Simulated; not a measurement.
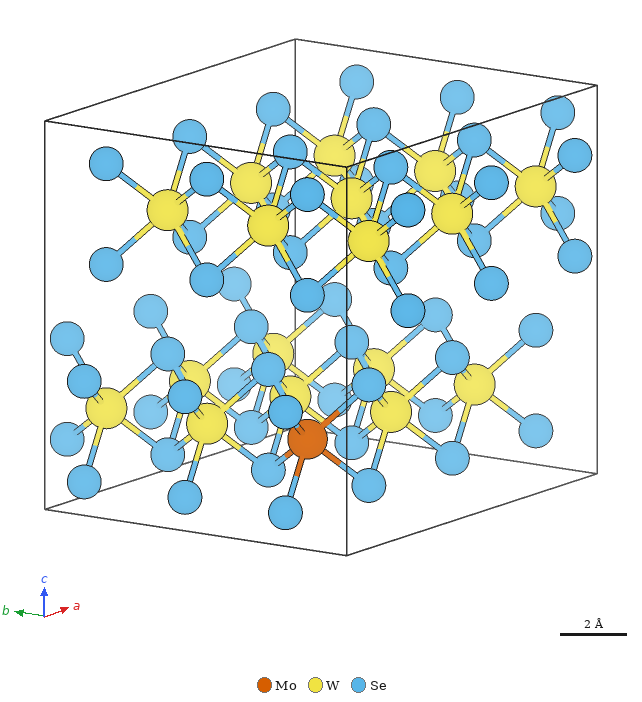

**Figure 1.** The input geometry (ball-and-stick view of the cell of the calculation, seen at an oblique angle; bonded neighbours outside the cell are drawn too). Near neighbours in the crystal (not all of them lie inside the picture): Mo has 6 Se at 2.53 Å; W has 6 Se at 2.53 to 2.54 Å; Se has 3 W at 2.54 Å; Se has 1 Mo at 2.53 Å and 2 W at 2.53 Å.

## Single-point calculation of MoW17Se36 (part 1 of 2)

System: MoW17Se36 (defect cell, 54 atoms in the cell).
Method: DFT PBE, scalar-relativistic, plane waves, PAW, spin-polarised.

The structure derives from an entry of the Crystallography Open Database.

**Input file**
```yaml
crystal:
  lattice:
    - [9.87, 0.0, 0.0]
    - [-4.935, 8.547671, 0.0]
    - [0.0, 0.0, 12.97]
  atoms:
    - { symbol: Mo, position: [0.1118579552, 0.2223108848, 0.2498827002] }
    - { symbol: W, position: [0.1122208716, 0.5556218829, 0.2498874698] }
    - { symbol: W, position: [0.1122645368, 0.8894179384, 0.2498721504] }
    - { symbol: W, position: [0.4447629138, 0.2218841432, 0.2498808954] }
    - { symbol: W, position: [0.4447186079, 0.5556354319, 0.2499192854] }
    - { symbol: W, position: [0.4451438646, 0.8889501684, 0.2498784528] }
    - { symbol: W, position: [0.7784941821, 0.2218338301, 0.2498940865] }
    - { symbol: W, position: [0.7784808486, 0.5556360162, 0.2498921523] }
    - { symbol: W, position: [0.7784871659, 0.8893779394, 0.2498837165] }
    - { symbol: W, position: [0.2221691696, 0.1111910959, 0.7498734693] }
    - { symbol: W, position: [0.2221777263, 0.4444865649, 0.7498783619] }
    - { symbol: W, position: [0.2221923645, 0.7778456925, 0.7498772757] }
    - { symbol: W, position: [0.5555137375, 0.1111581008, 0.7498671295] }
    - { symbol: W, position: [0.5554935209, 0.44448788, 0.7498634435] }
    - { symbol: W, position: [0.5555010752, 0.7778339195, 0.7498646622] }
    - { symbol: W, position: [0.888898862, 0.1112055312, 0.7498773161] }
    - { symbol: W, position: [0.8888534446, 0.444491255, 0.7498697932] }
    - { symbol: W, position: [0.8888512564, 0.7778515925, 0.7498596863] }
    - { symbol: Se, position: [0.1110820305, 0.2222924392, 0.6202697517] }
    - { symbol: Se, position: [0.1110838962, 0.5556143257, 0.6203007128] }
    - { symbol: Se, position: [0.1110863022, 0.8889648317, 0.6202908464] }
    - { symbol: Se, position: [0.4443864263, 0.2222530077, 0.6202853411] }
    - { symbol: Se, position: [0.4443792582, 0.5556049345, 0.6202867407] }
    - { symbol: Se, position: [0.4443947163, 0.8889401924, 0.6202946766] }
    - { symbol: Se, position: [0.7777529513, 0.2222645034, 0.6202858685] }
    - { symbol: Se, position: [0.7777316242, 0.5556051843, 0.6202997684] }
    - { symbol: Se, position: [0.7777417712, 0.8889759802, 0.6202917804] }
    - { symbol: Se, position: [0.2229166756, 0.1112958092, 0.120383183] }
    - { symbol: Se, position: [0.2228766555, 0.4443468644, 0.1204347463] }
    - { symbol: Se, position: [0.2229978355, 0.7778779129, 0.120301096] }
    - { symbol: Se, position: [0.5562430297, 0.1111003955, 0.1203077138] }
    - { symbol: Se, position: [0.5560363368, 0.444434851, 0.1204509865] }
    - { symbol: Se, position: [0.5562168982, 0.7778619655, 0.1203118272] }
    - { symbol: Se, position: [0.8897582208, 0.1112386373, 0.120397455] }
    - { symbol: Se, position: [0.8896738804, 0.4443756038, 0.120455335] }
    - { symbol: Se, position: [0.8897259528, 0.7780847955, 0.1204418893] }
    - { symbol: Se, position: [0.1110919144, 0.2223042482, 0.8794866687] }
    - { symbol: Se, position: [0.1110825557, 0.5556145768, 0.8794638998] }
    - { symbol: Se, position: [0.1110682706, 0.8889648353, 0.8794551689] }
    - { symbol: Se, position: [0.4443883082, 0.2222694108, 0.8794518908] }
    - { symbol: Se, position: [0.444395683, 0.5556144324, 0.8794613772] }
    - { symbol: Se, position: [0.4444052157, 0.8889428526, 0.8794467241] }
    - { symbol: Se, position: [0.7777449458, 0.222267572, 0.8794571467] }
    - { symbol: Se, position: [0.7777293493, 0.5556145347, 0.8794420471] }
    - { symbol: Se, position: [0.7777423433, 0.8889652218, 0.8794450893] }
    - { symbol: Se, position: [0.2229321321, 0.1112917289, 0.3793570275] }
    - { symbol: Se, position: [0.2228106138, 0.4443944049, 0.3793828315] }
    - { symbol: Se, position: [0.2229990304, 0.7778975242, 0.3794511531] }
    - { symbol: Se, position: [0.5562293192, 0.1110850248, 0.3794609216] }
    - { symbol: Se, position: [0.5560368143, 0.4444041914, 0.379339981] }
    - { symbol: Se, position: [0.5562273547, 0.7779138164, 0.3794695268] }
    - { symbol: Se, position: [0.8897994048, 0.1112368858, 0.3793622181] }
    - { symbol: Se, position: [0.8896659577, 0.4443712481, 0.3793329977] }
    - { symbol: Se, position: [0.8897208981, 0.778096019, 0.3793316373] }
magnetization:
  spin_polarized: true
basis:
  ecutwfc: 420
  fft_grid_basis: typed
kpoints:
  mp_grid: { grid: [3, 3, 1] }
hamiltonian:
  xc: pbe
  pseudopotentials: { kind: paw }
scf:
  occupations: { method: gaussian, width: 0.05 }
  n_extra_bands: 20
output:
  forces: true
  stress: false
  eigenvalues: true
  bader: false
  write_density: false
  volumetric_format: npy
  populations: true
  band_densities: [{ e_range: [-1.12, -0.51] }, { e_range: [0.52, 1.13] }]
  dos:
    e_range: [-30, 8]
    de: 0.02
    method: { smearing: { sigma: 0.03, scheme: gaussian } }
    projected: { site_lists: { Mo: [Mo], Se: [Se], W: [W] } }
checkpoint:
  read: start.run
  write: ck
  compress: false
  write_wavefunctions: false
  write_every: 100000
```

Hardware: 8 threads of Intel Xeon (Granite Rapids), 64 GiB of memory available, shared host.

Launched with:
```bash
dft run input.yaml --threads 8 --pin off --max-ram 16384MiB --backend cpu --events-out ev --progress --plain --runs-dir out
```

**The program's output**
```
Warning: checkpoint.read: spin seed differs: saved 03af7fd3db7d…, current fabeab18c3a5…; the loaded state replaces the seed-built initial guess (but the starting_ns of a DFT+U solve that opens without the state's occupation matrices), so the run may converge into the producing seed's basin, or, where the symmetry group that follows from this deck's starting moments and starting_ns does not hold the saved magnetisation, lose that magnetisation at its first build. Where atoms have moved since the state was saved, this difference can also decide whether moments are moved with them. A self-consistent run of this deck without the state starts from its starting moments and, under a DFT+U term, its starting_ns
scf.n_extra_bands = 20 over 414 filled bands (N_el = 828.0): the run solves 434 bands
Engine: dft, x86_64-unknown-linux-gnu
Pseudopotentials: kind: paw
Pseudopotential: Mo, paw, valence charge 14, recommended cutoff 420 eV (normal), Mo.paw
Pseudopotential: W, paw, valence charge 14, recommended cutoff 420 eV (normal), W.paw
Pseudopotential: Se, paw, valence charge 16, recommended cutoff 420 eV (normal), Se.paw
Functional definition: PBE
  parameter kappa = 0.804
  parameter beta = 0.06672455060314922
  exchange = pbe_x(kappa = kappa, mu = beta*pi^2/3)
  correlation = pbe_c(beta = beta)
Crystal: 54 atoms, lattice volume = 1094.221 Å³
Basis set: ecut = 420 eV, 21415 PW (Γ), exchange–correlation on 144×144×180 points (8 copies of the dense FFT grid, shifted against one another)
Bands: 434, of which v1, the nominal top of the filled ones, is band 414 counted from 1 (413 counted from 0)
Symmetry: 1 space group operations
Space group: P1 (ITA 1), of the structure as read, at distance tolerance 1.0e-4 Å
k-points: 5 of 9 (time reversal used)
Non-local potential: Mo, projectors of the file, l = 0: 3, l = 1: 2, l = 2: 2, l = 3: 1
Non-local potential: W, projectors of the file, l = 0: 3, l = 1: 2, l = 2: 2, l = 3: 1
Non-local potential: Se, projectors of the file, l = 0: 2, l = 1: 2, l = 2: 3, l = 3: 1
PAW form: soft (Blöchl's): semilocal exchange-correlation on the pseudo side does not see the compensation charge
PAW one-centre angular grid: Mo, 590 points (default); XC on 64 Gauss nodes
PAW one-centre angular grid: W, 590 points (default); XC on 64 Gauss nodes
PAW one-centre angular grid: Se, 590 points (default); XC on 64 Gauss nodes
Initial density: read from a saved state, or passed on in memory by an earlier SCF of this step, an earlier step, the calling program or the single point that the run made first
Stability of the state it starts from, as read at its close in the collinear treatment: not read negative (Ritz values of 1 − χ₀K, real part plus size of imaginary part, from 0.91 to 0.99, by its mixing steps under no symmetry); its run was given moments
Initial wavefunctions: pseudopotential atomic-orbital guess
Functional: x = pbe(κ = 0.804, μ = 0.2195149727645171), c = pbe(β = 0.06672455060314922)
iter 1 solved again at ethr=1.99e-8 eV; its pass at ethr=3.10e-3 eV (dr2=1.65e-4 eV) is discarded
SCF iter   1: F=—  HF=-378414.092425 eV  |F-HF|=—  |Δ(HF+E_count)|=         —  Δρ=6.72e-7 (↑6.65e-7 ↓6.72e-7)  dr2=4.12e-8  dr2_m=7.22e-13  M=0.000 μB ∫|m|=0.000 μB  β_m=0.30  ethr=1.99e-8  ⟨swp⟩=4.0  Hψ=32038  notcnv=0
preconditioner: auto → Resta (q_TF=auto, 2.604 Å⁻¹)  ε∞=8.5  [insulator: Δε(μ)=1.053 eV  Ē_g=7.376 eV  σ=0.050 eV  W_gap=1.00  n_scr=316 (ndim 8)  ℏωp=20.2 eV  f_vac=0.043  D(μ)=0.00/eV (n_scr^D=0)  ε∞_Penn≈8.5]
spin=Collinear: Resta preconditioning applied to the charge; magnetization (m = ρ↑ − ρ↓) channel mixes plain (no charge-response kernel on spin).
SCF iter   2: F=—  HF=-378414.091682 eV  |F-HF|=—  |Δ(HF+E_count)|=   7.43e-4  Δρ=3.45e-7 (↑3.44e-7 ↓3.45e-7)  dr2=6.85e-9  dr2_m=4.30e-13  M=0.000 μB ∫|m|=0.000 μB  β_m=0.38  ethr=4.97e-12  ⟨swp⟩=6.8  Hψ=20618  notcnv=0
SCF iter   3: F=-378414.091682 eV  HF=-378414.091682 eV  |F-HF|=3.73e-9  |Δ(HF+E_count)|=   4.54e-9  Δρ=2.22e-7 (↑2.21e-7 ↓2.22e-7)  dr2=2.72e-9  dr2_m=2.36e-13  M=0.000 μB ∫|m|=0.000 μB  ethr=1.00e-12  ⟨swp⟩=1.4  Hψ=9972  notcnv=0
SCF 1 converged in 3 iterations: F = -378414.091682 eV  dr2 = 2.72e-9
  greatest PAW one-centre occupation: 1.000 electrons in one spin orbital (limit 2), on the Se atom at site 50 (counted from 0), in its partial waves of l = 2
NSCF: frozen V_eff on 5 k-points
SCF converged after 3 iterations
Magnetization: 0.0000 μB (414.0000 up, 414.0000 down)
Absolute magnetization: 0.0000 μB (∫|ρ↑−ρ↓|, with the PAW one-centre terms)
Spin contamination: 0.0000 ħ² per cell (⟨S²⟩ above its minimum at these occupations)
Per-site moments (μB) at R_I (Å): [(-5.361404315646288e-7, 1.0452482832577237), (1.349381002417039e-7, 1.0448396515298477), (1.3495953830828143e-7, 1.0449515595262455), (1.338978478080397e-7, 1.0448072523674443), (1.331890054143252e-7, 1.0448668034218627), (-6.306516071908056e-8, 1.0459771583104052), (1.3318766125489077e-7, 1.0449551214559885), (8.313431935118856e-9, 1.0463035518258808), (1.3695023508023853e-7, 1.0448903492157788), (-7.7455082618772e-9, 1.0461944753553618), (-8.950840934052206e-9, 1.0461947773608737), (2.6817331046723795e-9, 1.04614605365284), (7.942670001643119e-10, 1.0461700734795303), (6.383025614505086e-9, 1.046192272255469), (1.2208085419080877e-9, 1.0461473780756607), (-2.8518303382592116e-9, 1.0461910785168675), (3.1332416754317212e-9, 1.046191227214839), (2.9533235006647825e-9, 1.0461960986019758), (1.4700123864159328e-9, 1.046202821418488), (-2.363090317561244e-10, 1.046191227214839), (-7.200352188731126e-11, 1.0462025067371388), (-2.476567436697442e-10, 1.0462145381664585), (-1.7618071065171173e-10, 1.0461947773608737), (-2.3062100781061404e-10, 1.0461473780756607), (-2.80609722104995e-10, 1.0462030225338956), (-9.620448895382092e-10, 1.046192272255469), (-2.9888132069380585e-10, 1.0461960986019758), (4.895324341100409e-9, 1.044924662201593), (4.7964010339223725e-9, 1.0448668034218627), (-1.9466533699169938e-8, 1.0459976488969935), (-1.8553554187884794e-8, 1.0459852856117309), (-2.9357560959906264e-8, 1.0463035518258808), (-1.9971771161049493e-8, 1.0459997524718743), (4.832909079435272e-9, 1.0449222555529434), (-2.98762408824998e-8, 1.0463117682632914), (-2.9765404442914053e-8, 1.0463470593820403), (1.0216263026725002e-9, 1.046203218745292), (1.2555368197266728e-10, 1.0462303779864432), (3.8837759193248936e-10, 1.0462249109367696), (-6.6508245589939e-10, 1.0461944753553618), (-2.3258140056609604e-10, 1.0462076358819132), (-1.342870707991356e-9, 1.04614605365284), (-3.2605231546131506e-10, 1.0461910785168675), (-1.3034988551498802e-9, 1.0462391866076985), (-3.3104797088015115e-10, 1.0462126496742736), (5.604440797703429e-9, 1.0448072523674443), (4.70045964813147e-9, 1.0448396515298477), (-1.9035778807078447e-8, 1.0459779857536804), (-1.8437452012190386e-8, 1.0459862936077136), (-2.9097144950177964e-8, 1.0463258816079861), (-2.012422145954282e-8, 1.0459771583104052), (4.726692573120341e-9, 1.0448903492157788), (-3.0220728200769754e-8, 1.0463166074736132), (-3.0035200779733746e-8, 1.0463385553813729)]
Free energy (F): -378414.091682 eV
Harris-Foulkes:  -378414.091682 eV  (|F-HF|=3.73e-9)
Internal energy: -378414.091682 eV  (E = F + TS)
E sigma→0 (E₀):  -378414.091682 eV
Fermi energy:    13.432036 eV
--- Per-component energies (eV) ---
  E_band       = -15113.781989
  E_kinetic    = 12402.661250
  E_local      = -102621.666442  (includes V_loc(G=0)·N_el)
  E_nonlocal   = -21276.023817
  E_hartree    = 49317.776647
  E_xc         = -8494.422029
  E_vxc        = -7852.902391  (∫ρ·V_xc dr)
  E_paw        = -217578.379514  (= ΣΔE_a)
  E_vpaw       = 5598.610521  (= ΣTr[D̂ρ^β])
  E_aug_tail   = -0.022171  (compensation charges beyond the density's cutoff)
  E_ewald      = -90164.015606
  E_smearing   = -0.000000  (= −TS)
  E_closure    = -0.000000  (closes the sum)
  Σ components = -378414.091682   (vs F -378414.091682, Δ=0.00e0)
--- Forces (eV/Å), atoms counted from 1 ---
  atom   1  Mo    -0.00129048    -0.00310354     0.00173582
  atom   2  W     -0.00588054    -0.00099589    -0.00089098
  atom   3  W     -0.00357799    -0.00485521     0.00139234
  atom   4  W      0.00102868     0.00501299    -0.00053986
  atom   5  W      0.00465943    -0.00123806    -0.00253853
  atom   6  W     -0.00032061     0.00048468    -0.00013275
  atom   7  W     -0.00336232     0.00600419    -0.00116806
  atom   8  W     -0.00057264    -0.00003158     0.00012385
  atom   9  W      0.00251059    -0.00348841    -0.00025979
  atom  10  W      0.00147359    -0.00078245     0.00026542
  atom  11  W      0.00067472    -0.00034836     0.00014851
  atom  12  W      0.00096755     0.00020043     0.00049039
  atom  13  W      0.00151292    -0.00103988     0.00134140
  atom  14  W      0.00078095     0.00076213     0.00199420
  atom  15  W      0.00093080     0.00109704     0.00178734
  atom  16  W      0.00003049    -0.00192898    -0.00040992
  atom  17  W      0.00073378     0.00038270     0.00204757
  atom  18  W      0.00153186    -0.00054987     0.00273426
  atom  19  Se     0.00075691     0.00032340     0.00213240
  atom  20  Se     0.00116394     0.00012407    -0.00091086
  atom  21  Se     0.00073909     0.00074891    -0.00014853
  atom  22  Se    -0.00010079     0.00033777     0.00025569
  atom  23  Se     0.00065478     0.00007424    -0.00035924
  atom  24  Se     0.00074748     0.00036367     0.00056982
  atom  25  Se     0.00029750    -0.00005034     0.00060471
  atom  26  Se     0.00083385     0.00030486    -0.00083206
  atom  27  Se     0.00060874     0.00063517    -0.00033215
  atom  28  Se    -0.00968678     0.00306730     0.01651859
  atom  29  Se    -0.00415783    -0.00493980     0.01127190
  atom  30  Se     0.00395049     0.00258819    -0.00234089
  atom  31  Se    -0.00046132    -0.00551434    -0.00274314
  atom  32  Se    -0.00033793    -0.00067793     0.00294930
  atom  33  Se    -0.00591721     0.00334402    -0.00201687
  atom  34  Se     0.00725724     0.00545428     0.01590681
  atom  35  Se     0.00101491     0.00020848     0.00168791
  atom  36  Se    -0.00135117    -0.00015855     0.00212258
  atom  37  Se     0.00043308    -0.00096229    -0.00269102
  atom  38  Se     0.00066006    -0.00012202    -0.00118519
  atom  39  Se     0.00135648     0.00039111    -0.00085678
  atom  40  Se     0.00117494    -0.00051182    -0.00041967
  atom  41  Se     0.00061984    -0.00003228    -0.00155383
  atom  42  Se     0.00071725     0.00066194    -0.00072341
  atom  43  Se     0.00037882    -0.00007471    -0.00059826
  atom  44  Se     0.00103977     0.00003357    -0.00142189
  atom  45  Se     0.00028937     0.00040371    -0.00007545
  atom  46  Se    -0.01155241     0.00290553    -0.01394222
  atom  47  Se     0.00311880    -0.01079516    -0.01491866
  atom  48  Se     0.00355760     0.00242172     0.00290039
  atom  49  Se    -0.00054610    -0.00494361     0.00253757
  atom  50  Se    -0.00071171    -0.00002932    -0.00217361
  atom  51  Se    -0.00467554     0.00225202     0.00305571
  atom  52  Se     0.00386061     0.00533630    -0.01392736
  atom  53  Se     0.00153610     0.00108579    -0.00294746
  atom  54  Se     0.00090043     0.00016409    -0.00351595
  max |Σ_I F_I| component: 7.00e-8 eV/Å
```

Timing: the run behind this (54 atoms in its input, 3 SCF iterations) took 9 min of wall time on 8 threads of Intel Xeon 6975P-C (Granite Rapids). The machine was shared, so the time is rough. The program was a development build.
